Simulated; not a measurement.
## Cost against accuracy in the optics of GdTe

Settings are changed, step by step, from a base run on GdTe.

Program: an electronic-structure code. Level of theory: DFT, PBE, plane-wave PAW, default files, scalar-relativistic, independent-particle optical response without local fields. Results are calculated unless marked as measured.

### 1. The starting structure

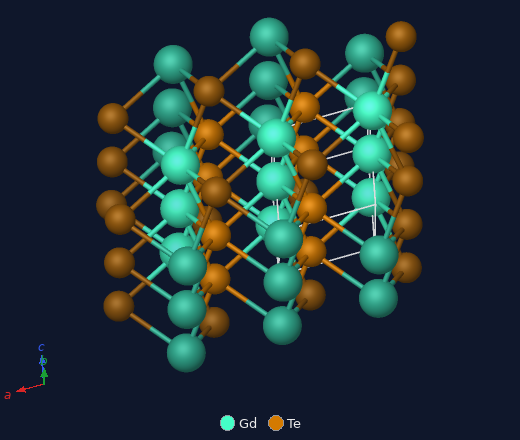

The starting structure, seen from a free direction (gadolinium teal, tellurium orange). 2×2×1 cells are drawn. Some periodic images of atoms are drawn too.

### 2. Spectrum

With the density converged, the vertical transitions are summed over the zone.

Input file input.yaml:

```yaml
crystal:
  lattice:
    - [4.1415481358, 0.0, 0.0]
    - [-2.0707740679, 3.5866858966, 0.0]
    - [0.0, 0.0, 4.10524389]
  atoms:
    - { symbol: Gd, position: [0.0, 0.0, 0.5], spin: 7.0 }
    - { symbol: Te, position: [0.6666666667, 0.3333333333, 0.0] }
magnetization:
  spin_polarized: true
kpoints:
  mp_grid: { grid: [8, 8, 7] }
scf:
  occupations: { method: fermi_dirac, width: 0.1 }
hamiltonian:
  xc: pbe
  pseudopotentials: { kind: paw }
output:
  optics:
    e_range: [0, 30]
    de: 0.05
    sigma: 0.15
    drude_damping: 0.03
    nscf_kmesh: { grid: [11, 11, 10] }
    bands: auto
```

The run is started by

```sh
> dft run input.yaml --threads 2 --pin off --max-ram 5120MiB --backend cpu --events-out ev --progress --plain --runs-dir out
```

Numbers of over 12 decimals in the logs are rounded to 6 here.

What it wrote:

```text
[...]
Crystal: 2 atoms, lattice volume = 60.981 Å³
Basis set: ecut = 420 eV, 1177 PW (Γ)
Bands: 25, of which v1, the nominal top of the filled ones, is band 17 counted from 1 (16 counted from 0)
[...]
Space group: P-6m2 (ITA 187), of the structure as read, at distance tolerance 3.9e-5 Å
[...]
k-points: 40 of 448 (time reversal used)
[...]
SCF 1 converged in 16 iterations: F = -16315.002172 eV  dr2 = 1.56e-12
[...]
SCF converged after 16 iterations
Magnetization: 7.6778 μB (20.8389 up, 13.1611 down)
[...]
Free energy (F): -16315.002172 eV
[...]
Fermi energy:    12.187753 eV
[...]
(head of the table of spectra)
# intraband_term = drude
# n_periodic_directions = 3
# eps1_interband_at_0(xx yy zz xy xz yz) = 20.758994 20.758994 22.310582 0.000000 0.000000 0.000000
# eps1_interband_at_0_completed(xx yy zz) = 20.773945 20.773945 22.325577
# k_sum = mesh_cells
# eps2_relative_error = 0.0050
# drude_weight_relative_error = 0.0107
# eps1_interband_at_0_relative_error = 0.0143
# f_sum_interband_n_eff(xx yy zz) = 30.418245 30.418245 30.447107
# f_sum_interband_n_eff_momentum_only(xx yy zz) = 20.128778 20.128778 20.111798
# fermi_ev = 12.186081
# fermi_mp_grid = 11 11 10
# fermi_mp_shift = 0 0 0
# occupation_method = fermi_dirac
# smearing_width_ev = 1e-1
# drude_damping_ev = 3e-2
# drude_plasma_energy_squared_ev2(xx yy zz xy xz yz) = 4.674141 4.674141 3.560703 -0.000000 0.000000 0.000000
# drude_plasma_energy_ev(xx yy zz) = 2.161976 2.161976 1.886983
# f_sum_intraband_n_eff(xx yy zz) = 0.206720 0.206720 0.157477
# f_sum_n_eff(xx yy zz) = 30.624965 30.624965 30.604583 of n_electrons = 34.000000
```

It took 23 min on 2 threads of Arm Neoverse N1, shared host; peak memory 2.6 GiB.

Numbers from this step:

```
magnetization                                                : 7.678 μB
absolute magnetization                                       : 7.777 μB
site moments                                                 : 7.164, -0.03681 μB
main peak of the optical conductivity above 1 eV, first axis : 5.212 eV
Drude plasma energy, first axis                              : 2.162 eV
bands summed                                                 : 91
spectra valid up to                                          : 49.76 eV
program's estimate of the k-sum error in Im epsilon          : 0.5 %
electrons in the f-sum                                       : 30.62
```

The Im ε has structure finer than the step of the table below, so its rows give means over 2 eV, whole bins alone (the curve runs from 0.3 to 30 eV). Peaks (eV: height): E ∥ x or y 2.4: 10.3, 5.2: 14.3; E ∥ z 2.4: 15.1, 3.9: 15.1, 5.0: 14.8, 25.2: 2.07.

The Im ε by photon energy; means over each step:

| photon energy (eV) | E ∥ x or y | E ∥ z |
| --- | --- | --- |
| 2 | 7.85 | 8.76 |
| 4 | 8.60 | 11.3 |
| 6 | 8.68 | 9.67 |
| 8 | 3.63 | 3.27 |
| 10 | 1.89 | 1.32 |
| 12 | 1.03 | 0.820 |
| 14 | 0.562 | 0.456 |
| 16 | 0.346 | 0.250 |
| 18 | 0.183 | 0.139 |
| 20 | 0.215 | 0.171 |
| 22 | 0.601 | 0.346 |
| 24 | 1.25 | 1.28 |
| 26 | 1.42 | 1.45 |
| 28 | 0.439 | 0.468 |

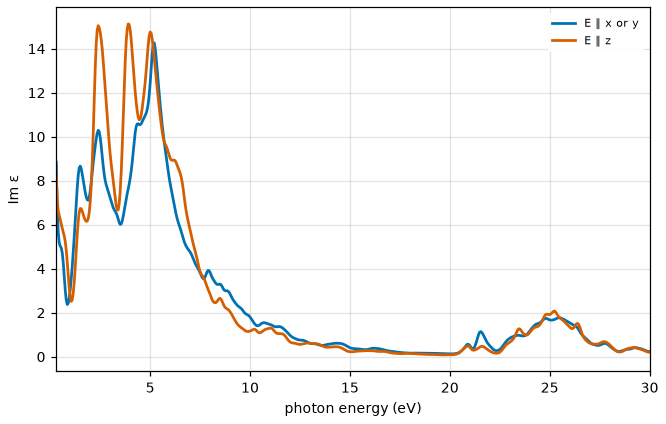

Im ε against photon energy.

### 3. Norm-conserving files

Norm-conserving potentials need a higher cutoff and treat the core region otherwise than PAW, so they check the potentials.

This step: DFT, PBE, plane waves, norm-conserving files, scalar-relativistic, independent-particle optical response without local fields.

Edit input.yaml of step 2 so:

```diff
@@ -16,3 +16,3 @@
   xc: pbe
-  pseudopotentials: { kind: paw }
+  pseudopotentials: { kind: nc }
 output:
```

What it wrote:

```text
Error: no pseudopotential record for Gd at <dir> Nothing was run.
  By this build's list the table `kind: nc`, `accuracy: standard` of `hamiltonian.pseudopotentials` has no Gd in this build's library.
Fix: take Gd from another table that serves this run, or name a record of your own for Gd alone.
  `kind`, and `accuracy` or `source` (`level` with this project's own files alone, `core` of norm-conserving files with no table named), under `hamiltonian.pseudopotentials` apply to every element of the deck. For PBE this build's library has files of Gd, which may not all serve this run, under
    kind: nc       accuracy: lanthanide_3plus (`lanthanide_3plus` for 3+ ions alone)
    kind: paw      source: dft, or accuracy: standard or stringent (the limits of `source: dft`: that key's Limitations)
  To change Gd alone, name a record of the deck's `kind` under `hamiltonian.pseudopotentials.paw`, as `Gd: <path>` (`python -m dft.pseudopotential add <file.upf> <file.paw>` makes one from a UPF file).
  `python` is the interpreter of the environment that holds the engine's wheel, or a checkout's `.venv/bin/python`.
```

Elapsed: 0.03 s, on 2 threads; peak memory 0.09 GiB.

The run ended with an error.

The program's message: “Error: no pseudopotential record for Gd at <dir> Nothing was run.”

### 4. One more variant

In this try the input is made faulty on purpose, to show what that does.

This step: DFT, PBE, plane-wave PAW, default files, scalar-relativistic, independent-particle optical response without local fields.

input.yaml, the sections that differ from step 3:

```yaml
scf:
  occupations: { method: fermi_dirac, width: 0.1 }
  max_iter: 60
hamiltonian:
  xc: pbe
  pseudopotentials: { kind: paw }
output:
  optics:
    e_range: [0, 30]
    de: 1.0
    sigma: 0.05
    drude_damping: 0.03
    nscf_kmesh: { grid: [11, 11, 10] }
    bands: auto
# crystal, magnetization, kpoints: as in step 3
```

What it wrote:

```text
Engine: dft, aarch64-unknown-linux-gnu
Pseudopotentials: kind: paw
Pseudopotential: Gd, paw, valence charge 18, recommended cutoff 420 eV (normal), Gd.paw
Pseudopotential: Te, paw, valence charge 16, recommended cutoff 420 eV (normal), Te.paw
Functional definition: PBE
  parameter kappa = 0.804
  parameter beta = 0.066725
  exchange = pbe_x(kappa = kappa, mu = beta*pi^2/3)
  correlation = pbe_c(beta = beta)
Crystal: 2 atoms, lattice volume = 60.981 Å³
Basis set: ecut = 420 eV, 1177 PW (Γ)
Bands: 25, of which v1, the nominal top of the filled ones, is band 17 counted from 1 (16 counted from 0)
Symmetry: 12 space group operations
[... 1 set-up line left out ...]
Magnetic group: BNS 187.209 (UNI 1439), of the structure as read, at distance tolerance 3.9e-5 Å
k-points: 40 of 448 (time reversal used)
Non-local potential: Gd, projectors of the file, l = 0: 3, l = 1: 2, l = 2: 2, l = 3: 3
Non-local potential: Te, projectors of the file, l = 0: 2, l = 1: 2, l = 2: 2, l = 3: 2
PAW form: soft (Blöchl's): semilocal exchange-correlation on the pseudo side does not see the compensation charge
PAW one-centre angular grid: Gd, 590 points (default); XC on 64 Gauss nodes
PAW one-centre angular grid: Te, 590 points (default); XC on 64 Gauss nodes
Initial density: superposition of atomic densities (chi_scale 0.1, normalization cell, long waves kept (reshape's long-wave potential 0.00 eV rms))
Starting moments: Σ|m| = 7 μB on 1 of 2 sites
Initial wavefunctions: pseudopotential atomic-orbital guess
Functional: x = pbe(κ = 0.804, μ = 0.219515), c = pbe(β = 0.066725)
SCF iter   1: F=—  HF=-16315.855868 eV  |F-HF|=—  |Δ(HF+E_count)|=         —  Δρ=3.17e-2 (↑3.17e-2 ↓2.15e-2)  dr2=3.43e0  dr2_m=3.60e-2  M=7.091 μB ∫|m|=7.168 μB  β_m=0.30  ethr=3.10e-3  ⟨swp⟩=5.5  Hψ=8531  notcnv=0
Mixer restart at iter 1: flushing history
preconditioner: auto → Kerker (q_TF=auto, 2.475 Å⁻¹)  [metal: Δε(μ)=0.025 eV  Ē_g=6.138 eV  σ=0.100 eV  W_gap=0.06  n_scr=20 (ndim 8)  ℏωp=19.0 eV  f_vac=0.000  D(μ)=5.14/eV (n_scr^D=70)]
spin=Collinear: Kerker preconditioning applied to the charge; magnetization (m = ρ↑ − ρ↓) channel mixes plain (no charge-response kernel on spin).
SCF iter   2: F=—  HF=-16315.264754 eV  |F-HF|=—  |Δ(HF+E_count)|=   5.91e-1  Δρ=1.89e-2 (↑1.89e-2 ↓1.41e-2)  dr2=1.34e0  dr2_m=2.02e-2  M=7.164 μB ∫|m|=7.231 μB  β_m=0.43  ethr=3.10e-3  ⟨swp⟩=3.4  Hψ=4426  notcnv=0
SCF iter   3: F=—  HF=-16314.926735 eV  |F-HF|=—  |Δ(HF+E_count)|=   3.38e-1  Δρ=8.07e-3 (↑8.07e-3 ↓7.16e-3)  dr2=2.26e-1  dr2_m=9.09e-3  M=7.273 μB ∫|m|=7.339 μB  β_m=0.52  ethr=3.10e-3  ⟨swp⟩=2.9  Hψ=3210  notcnv=0
[...]
SCF iter  15: F=—  HF=-16315.002172 eV  |F-HF|=—  |Δ(HF+E_count)|=  6.18e-11  Δρ=4.45e-8 (↑3.89e-8 ↓4.45e-8)  dr2=3.78e-12  dr2_m=4.66e-13  M=7.678 μB ∫|m|=7.776 μB  β_m=0.99  ethr=1.00e-12  ⟨swp⟩=2.1  Hψ=2560  notcnv=0
SCF iter  16: F=-16315.002172 eV  HF=-16315.002172 eV  |F-HF|=0.00e0  |Δ(HF+E_count)|=    0.00e0  Δρ=5.22e-8 (↑1.05e-8 ↓5.22e-8)  dr2=1.56e-12  dr2_m=3.92e-13  M=7.678 μB ∫|m|=7.776 μB  ethr=1.00e-12  ⟨swp⟩=1.6  Hψ=4529  notcnv=0
SCF 1 converged in 16 iterations: F = -16315.002172 eV  dr2 = 1.56e-12
[...]
the search or the solves at the SCF's close seem to have found levels that the self-consistency loop had missed (the run counts 1). By its estimate they hold under 1e-12 electrons; where the run keeps them, the occupations were computed again with them
NSCF: frozen V_eff on 96 k-points
output.optics: what the bands over the 91 summed would add to eps1, eps2 and the energy-loss function is held between a lower and an upper bound (5 Lanczos steps). eps1, eps2 and their loss function (loss_summed_bands) are given on every row as the summed bands alone make them. Along an axis, on a row where the two bounds hold the loss function to about 1 % of the greater of itself and 0.5 % of |1/eps|, its cell (loss_completed) is given, with the completed eps1 and eps2 that it is formed of (a cell that is left empty reads nan in the table and null in the record). The two bounds hold it so along every axis on all 30 rows up to 30.000 eV. [rest of the remark cut]
SCF converged after 16 iterations
Magnetization: 7.6778 μB (20.8389 up, 13.1611 down)
Absolute magnetization: 7.7767 μB (∫|ρ↑−ρ↓|, with the PAW one-centre terms)
Spin contamination: 0.0184 ħ² per cell (⟨S²⟩ above its minimum at these occupations)
Per-site moments (μB) at R_I (Å): [(7.163712, 1.299914), (-0.036806, 1.299914)]
Free energy (F): -16315.002172 eV
Harris-Foulkes:  -16315.002172 eV  (|F-HF|=0.00e0)
Internal energy: -16314.920729 eV  (E = F + TS)
E sigma→0 (E₀):  -16314.961451 eV
Entropy (-TS):   -0.081443 eV (-40.721 meV/atom)
Fermi energy:    12.187753 eV
--- Per-component energies (eV) ---
  E_band       = -250.672702
  E_kinetic    = 583.379549
  E_local      = -3276.963420  (includes V_loc(G=0)·N_el)
  E_nonlocal   = -16.804224
  E_hartree    = 1652.457421
  E_xc         = -357.963714
  E_vxc        = -357.788718  (∫ρ·V_xc dr)
  E_paw        = -11114.445474  (= ΣΔE_a)
  E_vpaw       = -487.410482  (= ΣTr[D̂ρ^β])
  E_aug_tail   = -0.000178  (compensation charges beyond the density's cutoff)
  E_ewald      = -3784.580689
  E_smearing   = -0.081443  (= −TS)
  E_closure    = -0.000000  (closes the sum)
  Σ components = -16315.002172   (vs F -16315.002172, Δ=0.00e0)
--- Band table (eV; the first three rows and the last of 80) ---
  k-point 0 ↑: bands = [... 13 lower, 7.4313, 7.4412, 7.4412, 7.4630, 9.9660, 9.9660, 10.3792, 10.7106, ... 4 higher]
  k-point 1 ↑: bands = [... 13 lower, 7.4201, 7.4482, 7.4482, 7.4631, 8.9308, 10.0673, 10.0673, 11.9201, ... 4 higher]
  k-point 2 ↑: bands = [... 13 lower, 7.4151, 7.4626, 7.4626, 7.4633, 7.6697, 10.3017, 10.3017, 13.0396, ... 4 higher]
  k-point 39 ↓: bands = [... 13 lower, 12.5303, 12.5603, 12.6071, 12.6166, 12.6269, 12.6521, 12.6532, 13.6192, ... 4 higher]
```

The job ended after 15 min (2 threads; peak memory 2.6 GiB).

The run was cut off at the time limit after its SCF cycle had converged; no result of it is taken.

The fault put into the input: rows far coarser than the lines (output.optics.de = 1.0 and output.optics.sigma = 0.05).

The base run's input doesn't have this fault.

### 5. Coarser mesh, 6×6×5

The spectrum is a sum over the zone, so the mesh is the first thing to converge.

input.yaml, the sections that differ from step 4:

```yaml
scf:
  occupations: { method: fermi_dirac, width: 0.1 }
output:
  optics:
    e_range: [0, 30]
    de: 0.05
    sigma: 0.15
    drude_damping: 0.03
    nscf_kmesh: { grid: [6, 6, 5] }
    bands: auto
# crystal, magnetization, kpoints, hamiltonian: as in step 4
```

What it wrote:

```text
[...]
Crystal: 2 atoms, lattice volume = 60.981 Å³
Basis set: ecut = 420 eV, 1177 PW (Γ)
Bands: 25, of which v1, the nominal top of the filled ones, is band 17 counted from 1 (16 counted from 0)
[...]
k-points: 40 of 448 (time reversal used)
[...]
SCF 1 converged in 16 iterations: F = -16315.002172 eV  dr2 = 1.56e-12
[...]
SCF converged after 16 iterations
Magnetization: 7.6778 μB (20.8389 up, 13.1611 down)
[...]
Free energy (F): -16315.002172 eV
[...]
Fermi energy:    12.187753 eV
[...]
(head of the table of spectra)
# intraband_term = drude
# n_periodic_directions = 3
[...]
# eps1_interband_at_0_completed(xx yy zz) = 20.744131 20.744131 22.326397
# k_sum = mesh_cells
# eps2_relative_error = 0.0006
# drude_weight_relative_error = 0.0085
# eps1_interband_at_0_relative_error = 0.0083
# f_sum_interband_n_eff(xx yy zz) = 29.918055 29.918055 29.934525
# f_sum_interband_n_eff_momentum_only(xx yy zz) = 20.038528 20.038528 20.018111
# fermi_ev = 12.186033
# fermi_mp_grid = 6 6 5
# fermi_mp_shift = 0 0 0
# occupation_method = fermi_dirac
# smearing_width_ev = 1e-1
# drude_damping_ev = 3e-2
[...]
# drude_plasma_energy_ev(xx yy zz) = 2.161956 2.161956 1.884756
# f_sum_intraband_n_eff(xx yy zz) = 0.206716 0.206716 0.157105
# f_sum_n_eff(xx yy zz) = 30.124771 30.124771 30.091630 of n_electrons = 34.000000
```

It took 19 min on 2 threads; peak memory 1.1 GiB.

Read-outs, printed or worked out from the files:

* bands summed: 85
* spectra valid up to: 45.83 eV
* program's estimate of the k-sum error in Im epsilon: 0.06 %
* electrons in the f-sum: 30.12

The Im ε, E ∥ x or y has structure finer than the step of the table below, so its rows give means over 1 eV, whole bins alone (the curve runs from 0.3 to 30 eV). Peaks (eV: height): base run 2.4: 10.3, 5.2: 14.3; coarser mesh, 6×6×5 2.4: 10.3, 5.2: 14.3.

The runs together, line E ∥ x or y. Im ε, E ∥ x or y against photon energy; means over each step:

| photon energy (eV) | base run | coarser mesh, 6×6×5 |
| --- | --- | --- |
| 1 | 4.80 | 4.79 |
| 2 | 8.51 | 8.52 |
| 3 | 7.43 | 7.43 |
| 4 | 8.36 | 8.36 |
| 5 | 12.2 | 12.2 |
| 6 | 8.14 | 8.14 |
| 7 | 4.74 | 4.75 |
| 8 | 3.59 | 3.59 |
| 9 | 2.78 | 2.78 |
| 10 | 1.77 | 1.77 |
| 11 | 1.45 | 1.46 |
| 12 | 1.02 | 1.02 |
| 13 | 0.641 | 0.642 |
| 14 | 0.572 | 0.572 |
| 15 | 0.448 | 0.448 |
| 16 | 0.355 | 0.355 |
| 17 | 0.266 | 0.266 |
| 18 | 0.172 | 0.172 |
| 19 | 0.157 | 0.157 |
| 20 | 0.143 | 0.143 |
| 21 | 0.515 | 0.516 |
| 22 | 0.597 | 0.597 |
| 23 | 0.766 | 0.767 |
| 24 | 1.20 | 1.20 |
| 25 | 1.69 | 1.69 |
| 26 | 1.54 | 1.54 |
| 27 | 0.723 | 0.723 |
| 28 | 0.449 | 0.449 |
| 29 | 0.346 | 0.346 |

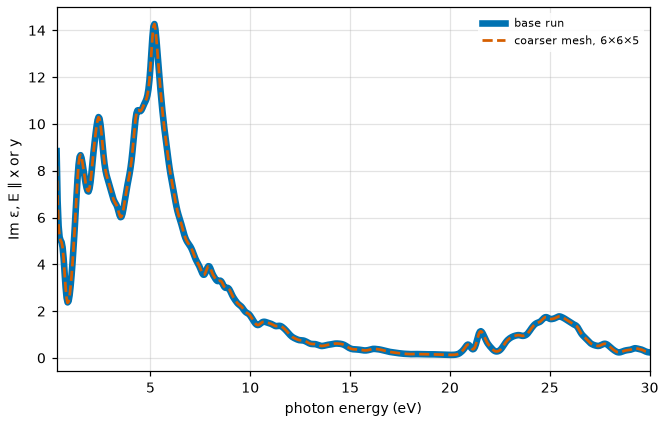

Im ε, E ∥ x or y, plotted against photon energy.

The conductivity's main peak above 1 eV stays at 5.21 eV and the Drude plasma energy along the first axis stays at 2.16 eV, at about the same cost.

### 6. What came out

| Property | Result |
| --- | --- |
| main peak of the optical conductivity above 1 eV, first axis | 5.21 eV |
| Drude plasma energy, first axis | 2.16 eV |

The Drude plasma energy along the first axis changes by under 1 % in “coarser mesh, 6×6×5”. Along x the bare Drude plasma energy is 2.2 eV; Re ε first rises through zero at 0.60 eV, far lower, because interband transitions screen the carriers. Im ε is 4.7 there, so the loss peak at that energy is weak. In the base run ε includes the program's bounded estimate of what the bands above those summed add. The carriers' damping of 0.03 eV is typed, not computed; at 0.8 eV the carriers give 11 % of Im ε along the first axis; the rest comes from the sum over bands, which at low energy also holds close bands and the noise of the mesh. Open f shells are treated without a Hubbard term, which puts f bands too near the Fermi level. Spin-orbit coupling is left out although heavy atoms are present. The magnetic state comes from one start and need not be the lowest. The Fermi-Dirac width of 0.1 eV acts as an electron temperature of 1200 K in the carriers' term. Besides steps told in other documents, this task had 1 step that the program refused or didn't finish and 1 step that ran out of time; those not told in a step above aren't shown.

[Logs are printed without paths, hosts, clocks, repeated set-up lines and the standing remarks that a program may print on its own settings, such as how far it seeks lower states.]

[Hosts, paths, dates, database ids (printed as entryN), source tags and the programs' standing remarks are cut or masked in the printed files.]
